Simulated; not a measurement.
# InP and InAs: how the bands change down the column

InP and InAs in one structure type (F4̄3m), both calculated with the r²SCAN functional. They differ in one element alone, P and As, which stand in one column of the periodic table. Each panel has its zero at its own valence-band top.

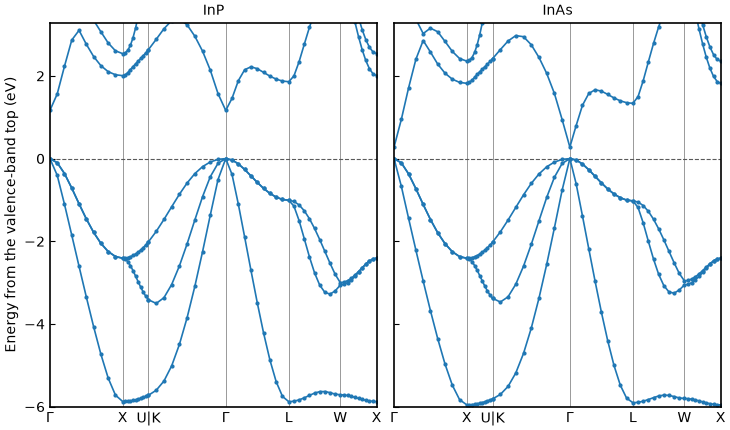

| compound | a (Å) | gap on the path (eV) | kind | valence top | conduction bottom |
| --- | --- | --- | --- | --- | --- |
| InP | 5.86 | 1.16 | direct | Γ | Γ |
| InAs | 6.04 | 0.28 | direct | Γ | Γ |

From InP to InAs the gap falls, from 1.16 to 0.28 eV. Both gaps are direct on this path. Spin–orbit coupling is left out, which matters most for the heaviest of them.

Wall times of the underlying runs (SCF and bands, r2SCAN, 2 atoms, cutoff 500 eV), all on 12 threads of Arm Neoverse V2, shared host:

| formula | k-mesh | wall time |
| --- | --- | --- |
| InP | 8×8×8 | 3.3 s |
| InAs | 6×6×6 | 3.7 s |
